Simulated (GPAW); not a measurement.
# A GW chain in GPAW: NaYS2 (R-3m)

How does a plane-wave GW calculation on NaYS2 (R-3m) run from the first input to the gap?

Calculated with GPAW 26.7.0; LDA and many-body steps on it, plane waves.

### 1. The structure

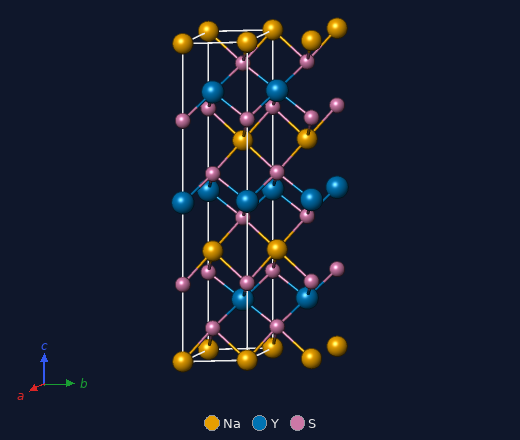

Start, viewed slightly off an axis; sodium orange, yttrium blue, sulfur pink. 1×2×1 cells are drawn. This picture shows the conventional cell, with its axes. Bonds to atoms that aren't drawn are left out. Some periodic images of atoms are drawn too.

As a file:

```cif
data_structure
_symmetry_space_group_name_H-M 'P 1'
_symmetry_Int_Tables_number 1
_cell_length_a 7.0060
_cell_length_b 7.0060
_cell_length_c 7.0060
_cell_angle_alpha 32.836
_cell_angle_beta 32.836
_cell_angle_gamma 32.836
_cell_volume 89.95
loop_
_atom_site_label
_atom_site_type_symbol
_atom_site_fract_x
_atom_site_fract_y
_atom_site_fract_z
_atom_site_occupancy
Na1 Na 0.00000 0.00000 0.00000 1
Y2 Y 0.50000 0.50000 0.50000 1
S3 S 0.24260 0.24260 0.24260 1
S4 S 0.75740 0.75740 0.75740 1
```

The cell and positions come from the Crystallography Open Database and are kept as given unless a step says otherwise.

### 2. Ground state

This step: GPAW 26.7.0; DFT, LDA, plane waves, PAW.

The ground-state density comes first.

run.py

```python
import json
import numpy as np
from gpaw.mpi import world
from ase import Atoms
from gpaw import GPAW, PW, FermiDirac

atoms = Atoms(['Na', 'Y', 'S', 'S'],
    cell=[[1.9802000000, 1.1432690030, 6.6223333333],
      [-1.9802000000, 1.1432690030, 6.6223333333],
      [0.0000000000, -2.2865380061, 6.6223333333]],
    scaled_positions=[[0.0000000000, 0.0000000000, 0.0000000000],
      [0.5000000000, 0.5000000000, 0.5000000000],
      [0.2426000000, 0.2426000000, 0.2426000000],
      [0.7574000000, 0.7574000000, 0.7574000000]],
    pbc=(True, True, True))
calc = GPAW(mode=PW(450),
    xc='LDA',
    kpts={'size': (8, 8, 8), 'gamma': True},
    occupations=FermiDirac(0.001),
    nbands=-8,
    convergence={'density': 1e-6, 'bands': -3},
    maxiter=100,
    txt='gs.txt')
atoms.calc = calc
res = {'energy': atoms.get_potential_energy()}
kpts = calc.get_ibz_k_points()
res['kpts'] = kpts
res['eigenvalues'] = [calc.get_eigenvalues(kpt=k) for k in range(len(kpts))]
res['n_electrons'] = calc.get_number_of_electrons()
calc.write('gs.gpw')

if world.rank == 0:
    with open('result.json', 'w') as f:
        json.dump(res, f, default=lambda x: x.tolist())
```

Started as:

```
$ mpirun -n 4 gpaw python run.py
```

Numbers of over 12 decimals in the logs are rounded to 6 here.

The log of the run:

```text
__  _  _
 | _ |_)|_||  |
 |__||  | ||/\| - 26.7.0

Input parameters:
  mode=PW(ecut=450.000000),
  convergence={'density': 1e-06, 'bands': -3},
  kpts=MonkhorstPack(size=(8, 8, 8), gamma=True),
  maxiter=100,
  nbands=-8,
  occupations=Occupations(name='fermi-dirac', width=0.001, fixmagmom=False),
  xc=XC(name='LDA')
  [... matrices ...]
Diagonalizing LCAO Hamiltonian
Converting LCAO to pw mode

       S

       Y

       S

       Na

Atoms  # Å, Bohr magnetons
|   | symbol |         x |         y |         z |    initial magnetic moments |
| 0 |     Na |  0.000000 |  0.000000 |  0.000000 | ( 0.0000,  0.0000,  0.0000) |
| 1 |      Y |  0.000000 | -0.000000 |  9.933500 | ( 0.0000,  0.0000,  0.0000) |
| 2 |      S | -0.000000 | -0.000000 |  4.819734 | ( 0.0000,  0.0000,  0.0000) |
| 3 |      S |  0.000000 | -0.000000 | 15.047266 | ( 0.0000,  0.0000,  0.0000) |

Unit cell  # Å
| periodic |         x |         y |        z |  lengths |    angles |
|      yes |  1.980200 |  1.143269 | 6.622333 | 7.005966 | 32.836241 |
|      yes | -1.980200 |  1.143269 | 6.622333 | 7.005966 | 32.836241 |
|      yes |  0.000000 | -2.286538 | 6.622333 | 7.005966 | 32.836241 |

Number of symmetries: 12
Symmetry operations  # r_c * U_cc + t_c -> r_c
|    | kind |            matrix            |
|  0 |  E   |  1, 0, 0,  0, 1, 0,  0, 0, 1 |
|  1 |  σ   |  1, 0, 0,  0, 0, 1,  0, 1, 0 |
|  2 |  σ   |  0, 1, 0,  1, 0, 0,  0, 0, 1 |
|  3 |  C3  |  0, 1, 0,  0, 0, 1,  1, 0, 0 |
|  4 |  C3  |  0, 0, 1,  1, 0, 0,  0, 1, 0 |
|  5 |  σ   |  0, 0, 1,  0, 1, 0,  1, 0, 0 |
|  6 |  C2  |  0, 0,-1,  0,-1, 0, -1, 0, 0 |
|  7 |  S6  |  0, 0,-1, -1, 0, 0,  0,-1, 0 |
|  8 |  S6  |  0,-1, 0,  0, 0,-1, -1, 0, 0 |
|  9 |  C2  |  0,-1, 0, -1, 0, 0,  0, 0,-1 |
| 10 |  C2  | -1, 0, 0,  0, 0,-1,  0,-1, 0 |
| 11 |  i   | -1, 0, 0,  0,-1, 0,  0, 0,-1 |

BZ-sampling:
  Number of BZ points: 512
  Number of IBZ points: 65

  Monkhorst-Pack size: [8, 8, 8]
  Monkhorst-Pack shift: [0.0625, 0.0625, 0.0625]

K-points  # in reciprocal-cell coordinates
|     |                                coordinates |     weight |
|   0 | (  0.00000000,   0.00000000,   0.00000000) | 0.00195312 |
|   1 | (  0.12500000,   0.00000000,  -0.12500000) | 0.01171875 |
|   2 | (  0.12500000,   0.00000000,   0.00000000) | 0.01171875 |
|   3 | (  0.12500000,   0.12500000,  -0.12500000) | 0.01171875 |
|   4 | (  0.12500000,   0.12500000,   0.00000000) | 0.01171875 |
|   5 | (  0.12500000,   0.12500000,   0.12500000) | 0.00390625 |
|   6 | (  0.25000000,  -0.12500000,  -0.12500000) | 0.01171875 |
|   7 | (  0.25000000,   0.00000000,  -0.25000000) | 0.01171875 |
|   8 | (  0.25000000,   0.00000000,  -0.12500000) | 0.02343750 |
|   9 | (  0.25000000,   0.00000000,   0.00000000) | 0.01171875 |
| ... |                                            |            |
|  64 | (  0.50000000,   0.50000000,   0.50000000) | 0.00195312 |

Plane wave coefficients: 1966
Cutoff: 450.000000 eV

Spin-components: 1 (collinear spins)
Bands:           23
Projectors:      21
Spin-degeneracy: 2
Datatype:        complex128

  Storage: CPU
  Wave functions: 46_046_000 bytes (11_511_500 per core)
  Projectors: 58_058_000 bytes (14_514_500 per core)
  [... matrices ...]
Parallelization:
  kpt:    4
  domain: 1
  band:   1

Density:
  Valence electrons: 30.0
  Components: 1
  Grid points: [35 35 35]
  Charge: 0.0  # |e|

Potential:
  Grid points: [35 35 35]

species:
  Na:
    name:    Sodium
    Z:       11.0
    valence: 7
    core:    4
    charge:  0.0  # [|e|]
    compensation charges:
      type: gauss
      rc: 0.37  # [Å]
      lmax: 2
    cutoffs:
      filter: 2.17  # [Å]
      core: 2.59  # [Å]
    projectors
    | kind |    occ | energy [eV] | rcut [Å] |
    |   3s |  1.000 |      -2.819 |    1.201 |
    |   2p |  6.000 |     -28.826 |    1.217 |
    |   3p |  0.000 |      -0.774 |    1.217 |
    |    s |        |      24.392 |    1.201 |
    |    d |        |       0.000 |    1.238 |

    Using partial waves for Na as LCAO basis

  Y:
    name:    Yttrium
    Z:       39.0
    valence: 11
    core:    28
    charge:  0.0  # [|e|]
    compensation charges:
      type: gauss
      rc: 0.40  # [Å]
      lmax: 2
    cutoffs:
      filter: 2.39  # [Å]
      core: 1.70  # [Å]
    projectors
    | kind |    occ | energy [eV] | rcut [Å] |
    |   4s |  2.000 |     -47.976 |    1.328 |
    |   5s |  2.000 |      -4.228 |    1.328 |
    |   4p |  6.000 |     -27.951 |    1.318 |
    |   5p |  0.000 |      -1.496 |    1.318 |
    |   4d |  1.000 |      -2.645 |    1.286 |
    |    d |        |      24.567 |    1.286 |

    Using partial waves for Y as LCAO basis

  S:
    name:    Sulfur
    Z:       16.0
    valence: 6
    core:    10
    charge:  0.0  # [|e|]
    compensation charges:
      type: gauss
      rc: 0.24  # [Å]
      lmax: 2
    cutoffs:
      filter: 1.77  # [Å]
      core: 1.66  # [Å]
    projectors
    | kind |    occ | energy [eV] | rcut [Å] |
    |   3s |  2.000 |     -17.278 |    0.974 |
    |   3p |  4.000 |      -7.106 |    0.979 |
    |    s |        |       9.933 |    0.974 |
    |    p |        |      20.105 |    0.979 |
    |    d |        |       0.000 |    0.900 |

    Using partial waves for S as LCAO basis

Reference energy: -118035.762854  # eV

eigensolver:
  PPCG
  Converge bands: -3
  niter=2

density mixing:
  MSR1-Mixer
  Pratt-step length: 0.05
  Maximum mixing coefficient: 0.75
  Old densities: 10
  SVD Regularization: 0.005
  Good broyden scale: 1.0
  Trust region scale: 1.0
  Backstep threshold: 4.0
  History deletion threshold: 6.0
  Fourier metric: weight=20.0, sigma=0.015

occupation numbers:
  Fermi-Dirac:
    width: 0.0010  # eV

poisson solver:
  ecut: 3600.000000  # eV

xc functional:
  name: None

Initialization done in: 2.144 s

convergence criteria:
- Maximum integral of absolute [dens]ity change: 1e-06 electrons / valence electron
- Maximum [total energy] change in last 3 cyles: 0.0005 eV / valence electron
- Maximum integral of absolute [eigenst]ate change: 4e-08 eV^2 / valence electron
maximum number of iterations: 100

SCF iterations
|iter     |     time |      energy | eigst |  dens |
|iter:   1|  |  -24.417797 | +0.60 |       |
|iter:   2|  |  -24.257887 | -0.77 | -1.10 |
|iter:   3|  |  -23.705641 | -0.78 | -1.14 |
|iter:   4|  |  -23.703102 | -1.80 | -1.69 |
|iter:   5|  |  -23.702026c| -2.46 | -2.06 |
|iter:   6|  |  -23.699763c| -2.97 | -2.31 |
|iter:   7|  |  -23.699775c| -4.55 | -3.43 |
|iter:   8|  |  -23.699776c| -5.75 | -3.87 |
|iter:   9|  |  -23.699776c| -6.86 | -4.81 |
|iter:  10|  |  -23.699776c| -7.50c| -5.35 |
|iter:  11|  |  -23.699776c| -8.10c| -6.13c|

Converged in 11 steps
SCF loop duration: 27.749 s (2.523 s/step)
Energy contributions relative to reference atoms: (reference = -118035.762854)
  [... matrices ...]
Energy contributions:
  Kinetic:          17.048823
  Coulomb:         -18.695093
  Zero:             -0.191964
  External:          0.000000
  Xc:              -21.861542
  Entropy:          -0.000000
  Spinorbit:         0.000000
  ----------------------------
  Free energy:     -23.699776
  Extrapolated:    -23.699776

dipole moment: (0.000000, 0.000000, -18.706707)  # |e|*Ang

Fermi level: 4.542
Eigenvalues  # (at kpt = [0.000, 0.000, 0.000])
| band index |      eig [eV] | occ [0-2] |
|          0 |       -37.794 |     2.000 |
|        ... |               |           |
|          7 |        -8.041 |     2.000 |
|          8 |        -7.079 |     2.000 |
|          9 |         0.100 |     2.000 |
|         10 |         1.850 |     2.000 |
|         11 |         1.850 |     2.000 |
|         12 |         3.313 |     2.000 |
|         13 |         3.468 |     2.000 |
|         14 |         3.468 |     2.000 |
|         15 |         6.825 |     0.000 |
|         16 |         6.825 |     0.000 |
|         17 |         7.244 |     0.000 |
|         18 |         7.358 |     0.000 |
|         19 |         8.746 |     0.000 |
|         20 |         9.204 |     0.000 |
|         21 |         9.204 |     0.000 |
|         22 |        12.618 |     0.000 |

Gap: 2.109 eV
Transition (v -> c):
  (s=0, k=0, n=14, [0.00, 0.00, 0.00]) -> (s=0, k=60, n=15, [0.50, 0.50, 0.00])
Direct/indirect transitions are different
Direct gap: 2.931 eV
Transition at: (s=0, k=60, n=14, [0.50, 0.50, 0.00])
# Writing to gs.gpw (mode='')
  [... matrices ...]
```

Elapsed: 31 s, on 4 MPI ranks of Arm Neoverse V2, shared host; peak memory 0.86 GiB.

Numbers from this step:

| Property | Result |
| --- | --- |
| total energy | -23.70 eV |
| gap | 2.109 eV |
| k of the valence top | 0, 0, 0 |
| k of the conduction bottom | 0.5, 0.5, 0 |
| least direct gap | 2.931 eV |

The gap is indirect, with the least direct gap 0.82 eV higher.

### 3. Empty states on the mesh, 4×4×4 mesh, 214 bands

The sums over transitions need many empty states on a uniform mesh; this step solves for them.

run.py

```python
import json
import numpy as np
from gpaw.mpi import world
from gpaw import GPAW

calc = GPAW('gs.gpw').fixed_density(kpts={'size': (4, 4, 4), 'gamma': True},
    parallel={'domain': 1, 'band': 1},
    txt='nscf.txt')
calc.diagonalize_full_hamiltonian(nbands=214)
calc.write('full.gpw', mode='all')
res = {}
kpts = calc.get_ibz_k_points()
res['kpts'] = kpts
res['eigenvalues'] = [calc.get_eigenvalues(kpt=k) for k in range(len(kpts))]
res['n_electrons'] = calc.get_number_of_electrons()

if world.rank == 0:
    with open('result.json', 'w') as f:
        json.dump(res, f, default=lambda x: x.tolist())
```

Started as:

```
$ mpirun -n 4 gpaw python run.py
```

The log of the run:

```text
Diagonalizing LCAO Hamiltonian
Converting LCAO to pw mode
convergence criteria:
- Maximum integral of absolute [eigenst]ate change: 4e-08 eV^2 / valence electron
maximum number of iterations: 100

SCF iterations
|iter     |     time |      energy | eigst |  dens |
|iter:   1|  |             | +0.39 |       |
|iter:   2|  |             | -1.03 |       |
|iter:   3|  |             | -2.15 |       |
[...]
|iter:   8|  |             | -6.38 |       |
|iter:   9|  |             | -7.20 |       |
|iter:  10|  |             | -7.65c|       |
SCF steps: 10
  __  _  _
 | _ |_)|_||  |
 |__||  | ||/\| - 26.7.0

Input parameters:
  mode=PW(ecut=450.000000),
  convergence={'density': 1e-06, 'bands': -3},
  gpts=array([35, 35, 35]),
  kpts=MonkhorstPack(size=(4, 4, 4), gamma=True),
  maxiter=100,
  nbands=23,
  occupations=Occupations(name='fermi-dirac', width=0.001, fixmagmom=False),
  parallel={'domain': 1, 'band': 1},
  xc=XC(name='LDA')
Matrix size: 1951x1951
# Writing to full.gpw (mode='all')
  [... matrices ...]

timing:  # [seconds]
  Total: 33.791  # ━━━━━━━━━━━━━━━━━━━━━━━━━━━━━━━━━━━━━━━━━━━━━━━━━━━━━━━━━━
```

The job ended after 42 s (4 MPI ranks; peak memory 2.1 GiB).

This step gave:

| Item | Value |
| --- | --- |
| gap | 2.109 eV |
| k of the valence top | 0, 0, 0 |
| k of the conduction bottom | 0.5, 0.5, 0 |
| least direct gap | 2.931 eV |
| k points computed | 13 |
| lowest point of the top converged band, above the valence top | 89.0631 eV |

On this mesh the gap is 2.109 eV.

### 4. Screening and self-energy, 4×4×4 mesh, 94 bands, screening to 60 eV

G0W0 replaces the xc potential by the self-energy, built once from these orbitals. Only a window of levels is corrected, while the sums run over the empty bands that the input names.

This step: G0W0 on LDA, plane waves, PAW.

run.py

```python
import json
import numpy as np
from gpaw.mpi import world
from gpaw.response.g0w0 import G0W0

gw = G0W0('full.gpw',
    filename='gw',
    kpts=[0, 10],
    bands=(13, 17),
    ecut=60,
    nbands=94,
    integrate_gamma='WS',
    ppa=True)
gw.calculate()
res = {mode: {k: v for k, v in r.items() if k != 'sigma_eskwn'}
       for mode, r in gw.all_results.items()}

if world.rank == 0:
    with open('result.json', 'w') as f:
        json.dump(res, f, default=lambda x: x.tolist())
```

Started as:

```
$ mpirun -n 4 gpaw python run.py
```

The log of the run:

```text
Using integrator: PointIntegrator
FrequencyGridDescriptor(from 0.000+0.000j to 0.000+27.211j eV, 2 points)
Nonperiodic BCs:  [False False False]
Using integrator: PointIntegrator
FrequencyGridDescriptor(from 0.000+0.000j to 0.000+27.211j eV, 2 points)
Nonperiodic BCs:  [False False False]
  ___  _ _ _
 |   || | | |
 | | || | | |
 |__ ||_____|
 |___|

BZ k-points: Symmetries present (total): 12

  [... matrices ...]
64 k-points: 4 x 4 x 4 Monkhorst-Pack grid + [1/8,1/8,1/8]
13 k-points in the irreducible part of the Brillouin zone
       k-points in crystal coordinates                weights
   0:     0.00000000    0.00000000    0.00000000          1/64
   1:     0.25000000    0.00000000   -0.25000000          6/64
   2:     0.25000000    0.00000000    0.00000000          6/64
   3:     0.25000000    0.25000000   -0.25000000          6/64
   4:     0.25000000    0.25000000    0.00000000          6/64
   5:     0.25000000    0.25000000    0.25000000          2/64
   6:     0.50000000    0.00000000    0.00000000          3/64
   7:     0.50000000    0.25000000   -0.25000000          6/64
   8:     0.50000000    0.25000000    0.00000000         12/64
   9:     0.50000000    0.25000000    0.25000000          6/64
          ...
  12:     0.50000000    0.50000000    0.50000000          1/64

Distributing spins, k-points and bands (1 x 2 x 4) over 4 processes
Number of blocks: 1

Quasi particle states:
k-points (IBZ indices): [0, 10]
Band range: (13, 17)
  [... matrices ...]
Computational parameters:
Plane wave cut-off: 60 eV
Number of bands: 94
Coulomb cutoff: None
Broadening: 0.1 eV

fxc modes: GW
Kernel: RPA
Using Godby-Needs plasmon-pole approximation:
  Fitting energy: i*E0, E0 = 1.000 Hartree
Summing all q:

Calculating screened Coulomb potential
No Coulomb truncation
FrequencyGridDescriptor(from 0.000+0.000j to 0.000+27.211j eV, 2 points)
Removing empty qpoint cache files...

Calculating chi0 body with:
    Ground state adapter containing:
    Number of spins: 1
    Number of kpoints: 64
    Number of irreducible kpoints: 13
    Number of completely occupied states: 15
    Number of partially occupied states: 15
    Occupied states memory: 9.813309 M / cpu

    Linear response parametrization:
    q_c: [0.0, 0.0, 0.0]
    Number of frequency points: 2
    Planewave cutoff: 60.0
    Number of bands: 94
    Number of planewaves: 105
    Broadening (eta): 1e-06
    comm.size: 4
    kncomm.size: 4
    blockcomm.size: 1

    Memory estimate of potentially large arrays:
        chi0_wGG: 0.336456 M / cpu
Integrating chi0 body.

Symmetries of q_c:
    Direct symmetries (Uq -> q): 12
    Indirect symmetries (TUq -> q): 0
In total 12 allowed symmetries.

  [... matrices ...]
13 groups of equivalent kpoints. 79.6875% reduction.

Integral kind: response function
Integrating chi0 head and wings.

Symmetries of q_c:
    Direct symmetries (Uq -> q): 12
    Indirect symmetries (TUq -> q): 0
In total 12 allowed symmetries.

  [... matrices ...]
13 groups of equivalent kpoints. 79.6875% reduction.

Integral kind: response function wings

Calculating chi0 body with:
    Ground state adapter containing:
    Number of spins: 1
    Number of kpoints: 64
    Number of irreducible kpoints: 13
    Number of completely occupied states: 15
    Number of partially occupied states: 15
    Occupied states memory: 9.813309 M / cpu

[... the further q-points ...]

Results:
f:      Occupation numbers
eps:     KS-eigenvalues [eV]
vxc:     KS vxc [eV]
exx:     Exact exchange [eV]
sigma:   Self-energies [eV]
dsigma:  Self-energy derivatives
Z:       Renormalization factors
qp:      QP-energies [eV]

k-point 0 (0): (0.000, 0.000, 0.000)                GW
band       f     eps     vxc     exx   sigma  dsigma       Z      qp
                                                                   GW
  13   1.000   3.468 -15.483 -18.123   2.216  -0.271   0.787   3.134
  14   1.000   3.468 -15.483 -18.123   2.216  -0.271   0.787   3.134
  15   0.000   6.825 -13.738  -7.838  -4.056  -0.236   0.809   8.317
  16   0.000   6.825 -13.738  -7.838  -4.056  -0.236   0.809   8.317

k-point 1 (10): (0.500, 0.500, 0.000)                GW
band       f     eps     vxc     exx   sigma  dsigma       Z      qp
                                                                   GW
  13   1.000   2.598 -14.623 -17.630   2.413  -0.277   0.783   2.132
  14   1.000   2.645 -14.869 -17.904   2.443  -0.275   0.784   2.181
  15   0.000   5.576 -11.888  -7.041  -3.485  -0.226   0.816   6.688
  16   0.000   8.537 -14.288  -8.053  -4.296  -0.246   0.803  10.094
```

The job ended after 1.9 min (4 MPI ranks; peak memory 2.1 GiB; 7.7 min of CPU time).

This step gave:

```
G0W0 gap on the points computed              : 3.554 eV
least direct G0W0 gap on the computed points : 4.507 eV
Z at the valence top                         : 0.7869
Z at the conduction bottom                   : 0.8158
starting gap on the mesh                     : 2.109 eV
k of the valence top                         : 0, 0, 0
k of the conduction bottom                   : 0.5, 0.5, 0
```

The gap on the mesh goes from 2.11 eV to 3.55 eV, a correction of +1.44 eV.

Limits: finite bands, cutoff and mesh; no spin-orbit coupling. v1 is the top filled band, c1 the lowest empty one. Levels before and after the correction, in eV, zero at the valence-band top of each column:

|  | conduction bottom | valence top |
| --- | --- | --- |
| Kohn-Sham | 2.11 | 0.00 |
| G0W0 | 3.55 | 0.00 |

|  | level | energy (eV) |
| --- | --- | --- |
| Kohn-Sham | Γ v2-v1 | 0.000 |
| Kohn-Sham | Γ c1-c2 | 3.357 |
| Kohn-Sham | (0.5 0.5 0) v2 | -0.870 |
| Kohn-Sham | (0.5 0.5 0) v1 | -0.822 |
| Kohn-Sham | (0.5 0.5 0) c1 | 2.109 |
| Kohn-Sham | (0.5 0.5 0) c2 | 5.069 |
| G0W0 | Γ v2-v1 | 0.000 |
| G0W0 | Γ c1-c2 | 5.183 |
| G0W0 | (0.5 0.5 0) v2 | -1.002 |
| G0W0 | (0.5 0.5 0) v1 | -0.953 |
| G0W0 | (0.5 0.5 0) c1 | 3.554 |
| G0W0 | (0.5 0.5 0) c2 | 6.959 |

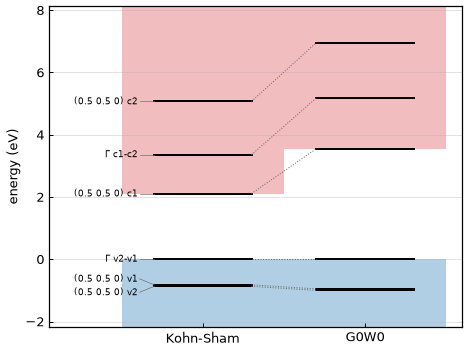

Levels before and after the correction. Shaded: valence and conduction bands.

### 5. Where the time went

Times are wall times on 4 MPI ranks of Arm Neoverse V2, shared host, good to a factor of about two.

| step | time | share | memory (GiB) |
| --- | --- | --- | --- |
| ground state | 31 s | 17 % | 0.86 |
| empty states on the mesh | 42 s | 22 % | 2.1 |
| screening and self-energy | 1.9 min | 61 % | 2.1 |

### 6. Results

```
LDA gap              : 2.11 eV, indirect
G0W0 gap on the mesh : 3.55 eV
GW settings          : 4×4×4 mesh, 94 bands, screening to 60 eV, Godby-Needs plasmon pole
known limits         : not at the basis limit; no spin-orbit coupling
```

**Reading.** G0W0 moves the gap on the mesh from 2.11 eV to 3.55 eV (+1.44 eV), with Z of 0.79 and 0.82 at the edges. Only 2 of the mesh's irreducible points were corrected, so a valley elsewhere could overtake. The dearest step here is «screening and self-energy». Bands and cutoff are finite, so the gap is not at the basis limit. The miss can reach some tenths of an eV and take either sign; the mesh is an error of its own. These stock PAW sets were not made for GW. In the G0W0 run levels were corrected at 2 k points alone, so a gap called «on the mesh» is the least over those, and an edge elsewhere would be missed. The many-body steps are scalar-relativistic: spin-orbit coupling is not in them.

[Paths, hosts, dates, memory and timing lines, banners, echoed tables and standing remarks are left out of the program output.]

[Logs are printed without paths, hosts, clocks, repeated set-up lines and the standing remarks that a program may print on its own settings, such as how far it seeks lower states.]

[Runs of the session that timed out or met a known fault of the program may be left out.]

[Hosts, paths, dates, database ids (printed as entryN), source tags and the programs' standing remarks are cut or masked in the printed files.]
